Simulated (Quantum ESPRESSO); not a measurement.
# Collinear magnetic orders of YbH2 with Quantum ESPRESSO

Aim: find out which collinear order of YbH2 costs least.

Calculated with Quantum ESPRESSO 7.5; PBE with U = 6 eV on Yb f (atomic projectors); plane waves with SSSP 1.3 efficiency PBE potentials, no spin-orbit coupling.

**1. Set-up**

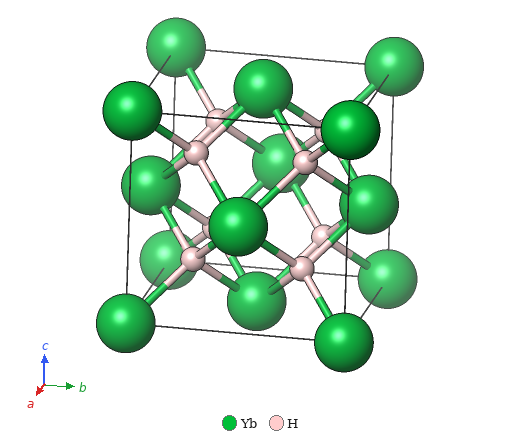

The starting structure, seen slightly off an axis (ytterbium green, hydrogen pink). This picture shows the conventional cell, with its axes. Some periodic images of atoms are drawn too.

The cell comes from the Crystallography Open Database.

**2. Start 1: ferro +**

The signs are those of the starting moments on the seeded atoms, the atoms that are given a moment.

Contents of pw.in:

```
&CONTROL
  calculation = 'scf'
  prefix = 'pwscf'
  outdir = './tmp'
  pseudo_dir = './pseudo'
  disk_io = 'nowf'
/
&SYSTEM
  ibrav = 0
  celldm(1) = 8
  nat = 3
  ntyp = 2
  ecutwfc = 60
  ecutrho = 480
  nbnd = 21
  occupations = 'smearing'
  smearing = 'fd'
  degauss = 0.00734986
  nspin = 2
  starting_magnetization(1) = 0.0417
  starting_magnetization(2) = 0
/
&ELECTRONS
  conv_thr = 6d-09
  electron_maxstep = 150
  mixing_beta = 0.3
/
ATOMIC_SPECIES
Yb    173.0540 Yb.paw.z_24.atompaw.wentzcovitch.v1.2.upf
H       1.0080 H.pbe-rrkjus_psl.1.0.0.UPF
CELL_PARAMETERS alat
   0.0000000000000    0.6212474634707    0.6212474634707
   0.6212474634707    0.0000000000000    0.6212474634707
   0.6212474634707    0.6212474634707    0.0000000000000
ATOMIC_POSITIONS crystal
Yb      0.0000000000    0.0000000000    0.0000000000
H       0.2500000000    0.2500000000    0.2500000000
H       0.7500000000    0.7500000000    0.7500000000
K_POINTS automatic
10 10 10 0 0 0
HUBBARD {atomic}
U Yb-4f 6.0000
```

Command:

```console
OMP_NUM_THREADS=1 mpirun -n 4 pw.x -nk 4 -in pw.in > pw.out
```

The log of the run:

```text
Program PWSCF v.7.5 starts

     file Yb.paw.z_24.atompaw.wentzcovitch.v1.2.upf: wavefunction(s)  6S 0P 5D 0D 4F 0F renormalized
     Message from routine setup:
     using ibrav=0 with symmetry is DISCOURAGED, use correct ibrav instead

     K-points division:     npool     =       4
     Subspace diagonalization in iterative solution of the eigenvalue problem:

     G-vector sticks info
     --------------------
     sticks:   dense  smooth     PW     G-vecs:    dense   smooth      PW
     Sum        1639     823    253                43655    15473    2637

     Using Slab Decomposition

     bravais-lattice index     =            0
     lattice parameter (alat)  =       8.0000  a.u.
     unit-cell volume          =     245.5239 (a.u.)^3
     number of atoms/cell      =            3
     number of atomic types    =            2
     number of electrons       =        26.00
     number of Kohn-Sham states=           21
     kinetic-energy cutoff     =      60.0000  Ry
     charge density cutoff     =     480.0000  Ry
     scf convergence threshold =      6.0E-09
     mixing beta               =       0.3000
     number of iterations used =            8  plain     mixing
     Exchange-correlation= PBE
                           (   1   4   3   4   0   0   0)
     Hubbard projectors: atomic
     Hubbard parameters of DFT+U (Dudarev formulation) in eV:
     U(Yb-4f) =  6.0000

     Internal variables: lda_plus_u =T, lda_plus_u_kind = 0

     Internal variables: orbital_resolved =F, hub_pot_fix =F, apply_U = F

     celldm(1)=   8.000000  celldm(2)=   0.000000  celldm(3)=   0.000000
     celldm(4)=   0.000000  celldm(5)=   0.000000  celldm(6)=   0.000000

     crystal axes: (cart. coord. in units of alat)
               a(1) = (   0.000000   0.621247   0.621247 )
               a(2) = (   0.621247   0.000000   0.621247 )
               a(3) = (   0.621247   0.621247   0.000000 )

     reciprocal axes: (cart. coord. in units 2 pi/alat)
               b(1) = ( -0.804832  0.804832  0.804832 )
               b(2) = (  0.804832 -0.804832  0.804832 )
               b(3) = (  0.804832  0.804832 -0.804832 )

     PseudoPot. # 1 for Yb read from file:
     Yb.paw.z_24.atompaw.wentzcovitch.v1.2.upf
     Pseudo is Projector augmented-wave + core cor, Zval = 24.0
     Generated using ATOMPAW code
     Shape of augmentation charge: BESSEL
     Using radial grid of 1117 points,  8 beta functions with:
                l(1) =   0
                l(2) =   0
                l(3) =   1
                l(4) =   1
                l(5) =   2
                l(6) =   2
                l(7) =   3
                l(8) =   3
     Q(r) pseudized with 0 coefficients

     PseudoPot. # 2 for H  read from file:
     H.pbe-rrkjus_psl.1.0.0.UPF
     Pseudo is Ultrasoft, Zval =  1.0
     Generated using "atomic" code by A. Dal Corso  v.5.1
     Using radial grid of  929 points,  2 beta functions with:
                l(1) =   0
                l(2) =   0
     Q(r) pseudized with 0 coefficients

     atomic species   valence    mass     pseudopotential
     Yb               24.00   173.05400     Yb( 1.00)
     H                 1.00     1.00800     H ( 1.00)

     Starting magnetic structure
     atomic species   magnetization
     Yb              0.042
     H               0.000

     48 Sym. Ops., with inversion, found

   Cartesian axes

     site n.     atom                  positions (alat units)
         1        Yb     tau(   1) = (   0.0000000   0.0000000   0.0000000  )
         2        H      tau(   2) = (   0.3106237   0.3106237   0.3106237  )
         3        H      tau(   3) = (   0.9318712   0.9318712   0.9318712  )

     number of k points=    47  Fermi-Dirac smearing, width (Ry)=  0.0073
                       cart. coord. in units 2pi/alat
        k(    1) = (   0.0000000   0.0000000   0.0000000), wk =   0.0010000
        k(    2) = (   0.0804832   0.0804832  -0.0804832), wk =   0.0080000
        k(    3) = (   0.1609665   0.1609665  -0.1609665), wk =   0.0080000
        k(    4) = (   0.2414497   0.2414497  -0.2414497), wk =   0.0080000
        k(    5) = (   0.3219329   0.3219329  -0.3219329), wk =   0.0080000
        [... 42 further k-points ...]

     Dense  grid:    43655 G-vectors     FFT dimensions: (  50,  50,  50)

     Smooth grid:    15473 G-vectors     FFT dimensions: (  36,  36,  36)

     Generating pointlists ...
     new r_m :   0.2219 (alat units)  1.7755 (a.u.) for type    1
     new r_m :   0.2219 (alat units)  1.7755 (a.u.) for type    2

     Initial potential from superposition of free atoms

     starting charge      25.9960, renormalised to      26.0000

     STARTING HUBBARD OCCUPATIONS:

     =================== HUBBARD OCCUPATIONS ===================
     ------------------------ ATOM    1 ------------------------
     Tr[ns(  1)] (up, down, total) =   7.00000  6.00000 13.00000
     Atomic magnetic moment for atom   1 =   1.00000
     [... lines left out ...]
     Number of occupied Hubbard levels =   13.0000

     Atomic wfc used for Hubbard projectors are NOT orthogonalized

     Starting wfcs are   34 randomized atomic wfcs
     Checking if some PAW data can be deallocated...

     Self-consistent Calculation

     iteration #  1     ecut=    60.00 Ry     beta= 0.30
     Davidson diagonalization with overlap
     ethr =  1.00E-02,  avg # of iterations =  5.6

     =================== HUBBARD OCCUPATIONS ===================
     ------------------------ ATOM    1 ------------------------
     Tr[ns(  1)] (up, down, total) =   6.99984  6.99815 13.99799
     Atomic magnetic moment for atom   1 =   0.00169
     [... lines left out ...]
     Number of occupied Hubbard levels =   13.9980

     total energy              =   -1013.40569982 Ry
     estimated scf accuracy    <       0.41051154 Ry

     total magnetization       =     0.00 Bohr mag/cell
     absolute magnetization    =     0.03 Bohr mag/cell

     iteration #  2     ecut=    60.00 Ry     beta= 0.30
     Davidson diagonalization with overlap
     ethr =  1.58E-03,  avg # of iterations =  2.0

     total energy              =   -1013.49893232 Ry
     estimated scf accuracy    <       0.07752125 Ry

     total magnetization       =     0.14 Bohr mag/cell
     absolute magnetization    =     0.14 Bohr mag/cell

     iteration #  3     ecut=    60.00 Ry     beta= 0.30
     Davidson diagonalization with overlap
     ethr =  2.98E-04,  avg # of iterations =  1.2

     total energy              =   -1013.50278602 Ry
     estimated scf accuracy    <       0.04146635 Ry

     total magnetization       =     0.02 Bohr mag/cell
     absolute magnetization    =     0.03 Bohr mag/cell

     [... further iterations left out ...]

     iteration # 14     ecut=    60.00 Ry     beta= 0.30
     Davidson diagonalization with overlap
     ethr =  4.87E-08,  avg # of iterations =  1.0

     total energy              =   -1013.51378452 Ry
     estimated scf accuracy    <       0.00001195 Ry

     total magnetization       =     0.00 Bohr mag/cell
     absolute magnetization    =     0.00 Bohr mag/cell

     iteration # 15     ecut=    60.00 Ry     beta= 0.30
     Davidson diagonalization with overlap
     ethr =  4.59E-08,  avg # of iterations =  1.0

     total energy              =   -1013.51378207 Ry
     estimated scf accuracy    <       0.00000409 Ry

     total magnetization       =     0.00 Bohr mag/cell
     absolute magnetization    =     0.00 Bohr mag/cell

     iteration # 16     ecut=    60.00 Ry     beta= 0.30
     Davidson diagonalization with overlap
     ethr =  1.57E-08,  avg # of iterations =  2.0

     total energy              =   -1013.51378335 Ry
     estimated scf accuracy    <       0.00000009 Ry

     total magnetization       =    -0.00 Bohr mag/cell
     absolute magnetization    =     0.00 Bohr mag/cell

     iteration # 17     ecut=    60.00 Ry     beta= 0.30
     Davidson diagonalization with overlap
     ethr =  3.58E-10,  avg # of iterations =  2.4

     Magnetic moment per site  (integrated on atomic sphere of radius R)
     atom   1 (R=0.222)  charge= 20.5553  magn=  0.0000
     atom   2 (R=0.222)  charge=  1.3401  magn=  0.0000
     atom   3 (R=0.222)  charge=  1.3401  magn=  0.0000

     End of self-consistent calculation

     =================== HUBBARD OCCUPATIONS ===================
     ------------------------ ATOM    1 ------------------------
     Tr[ns(  1)] (up, down, total) =   6.91676  6.91676 13.83352
     Atomic magnetic moment for atom   1 =   0.00000
     [... lines left out ...]
     Number of occupied Hubbard levels =   13.8335

     [... lines left out ...]
     the Fermi energy is    10.9189 ev

!    total energy              =   -1013.51378342 Ry
     estimated scf accuracy    <          5.0E-10 Ry
     smearing contrib. (-TS)   =      -0.00119329 Ry
     internal energy E=F+TS    =   -1013.51259013 Ry

     The total energy is F=E-TS. E is the sum of the following terms:
     one-electron contribution =    -387.28322504 Ry
     hartree contribution      =     174.22059027 Ry
     xc contribution           =     -39.95915357 Ry
     ewald contribution        =    -274.57009467 Ry
     Hubbard energy            =       0.03615545 Ry
     one-center paw contrib.   =    -485.95686257 Ry

     total magnetization       =    -0.00 Bohr mag/cell
     absolute magnetization    =     0.00 Bohr mag/cell

     convergence has been achieved in  17 iterations

=------------------------------------------------------------------------------=
   JOB DONE.
=------------------------------------------------------------------------------=
```

Run time: 60 s. Hardware: 4 MPI ranks of Intel Xeon Platinum 8175M at 2.50GHz (Skylake/Cascade Lake), shared host; peak memory 0.79 GiB; 3.9 min of CPU time.

The spin moment in the atom's sphere vanishes on all atoms.

Read from the output:

```
smearing term TS       : 0.01624 eV
magnetization          : 0 μB
absolute magnetization : 0 μB
final state            : non-magnetic
```

(Continued in part 2 of 2.)

[Logs and program files are shortened in this print: banners, set-up blocks, solver, clock and traceback lines can be left out without a mark of their own.]

[Logs are printed without paths, hosts, clocks, repeated set-up lines and the standing remarks that a program may print on its own settings, such as how far it seeks lower states.]

[Hosts, paths, dates, database ids (printed as entryN), source tags and the programs' standing remarks are cut or masked in the printed files.]

[Where a cell is said to come from a database of computed structures, the database is the Materials Project.]
